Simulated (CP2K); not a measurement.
System: Sn₃Se, space group Pm-3m (No. 221).

The given structure:
```yaml
crystal:
  lattice:
    - [4.74188, 0.00000, 0.00000]
    - [0.00000, 4.74188, 0.00000]
    - [0.00000, 0.00000, 4.74188]
  atoms:
    - { symbol: Sn, position: [0.50000, 0.50000, 0.00000] }
    - { symbol: Sn, position: [0.50000, 0.00000, 0.50000] }
    - { symbol: Sn, position: [0.00000, 0.50000, 0.50000] }
    - { symbol: Se, position: [0.00000, 0.00000, 0.00000] }
```

Computed with CP2K 2026.2: DFT in Gaussian orbitals with a plane-wave density, no spin polarisation; energies at scaled volumes of the given cell, shape and fractions fixed, counted from the fit's minimum, third-order Birch-Murnaghan fit. Level: PBEsol.

k mesh 6×6×6; occupations Fermi–Dirac; smearing width 0.05 eV; potentials GTH PBE with UZH TZVP basis; density cutoff 6123 eV; program settings ngrids 4, basis sets Sn TZVP-MOLOPT-PBE-GTH-q4, basis sets Se TZVP-MOLOPT-PBE-GTH-q6, cutoff ry 450 Ry, rel cutoff ry 60 Ry.

Describe the result: the energy and pressure against volume. The volume takes the values 25.06, 25.59, 26.12, 26.66, 27.19, 27.72, 28.26 Å³/atom.

A third-order Birch–Murnaghan fit gives V0 = 26.72 Å³/atom, B0 = 50.5 GPa and B′ = 3.9. The energy is 18.15 meV/atom at volume 25.06 Å³/atom and 12.64 meV/atom at 28.26 Å³/atom; the lowest computed point is at volume 26.66 Å³/atom (0.02 meV/atom). The pressure falls from 3.67 GPa at volume 25.06 Å³/atom to −2.51 GPa at 28.26 Å³/atom, and changes sign near 26.72 Å³/atom.

| volume (Å³/atom) | energy (meV/atom) | pressure (GPa) |
| --- | --- | --- |
| 25.06 | 18.15 | 3.67 |
| 25.59 | 8.12 | 2.38 |
| 26.12 | 2.20 | 1.20 |
| 26.66 | 0.02 | 0.12 |
| 27.19 | 1.25 | −0.85 |
| 27.72 | 5.56 | −1.73 |
| 28.26 | 12.64 | −2.51 |

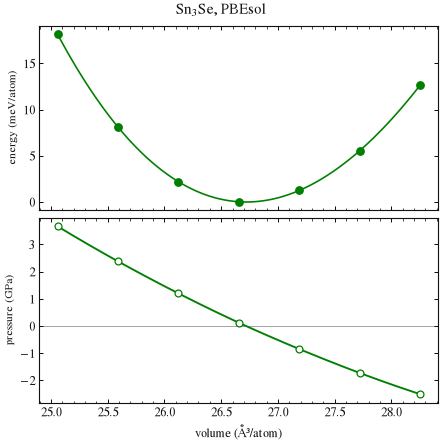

The PBEsol equation of state behind this (4 atoms in its input) needed 1.7 min of wall time on 3 threads of Arm Neoverse V1. The host was shared with other jobs.
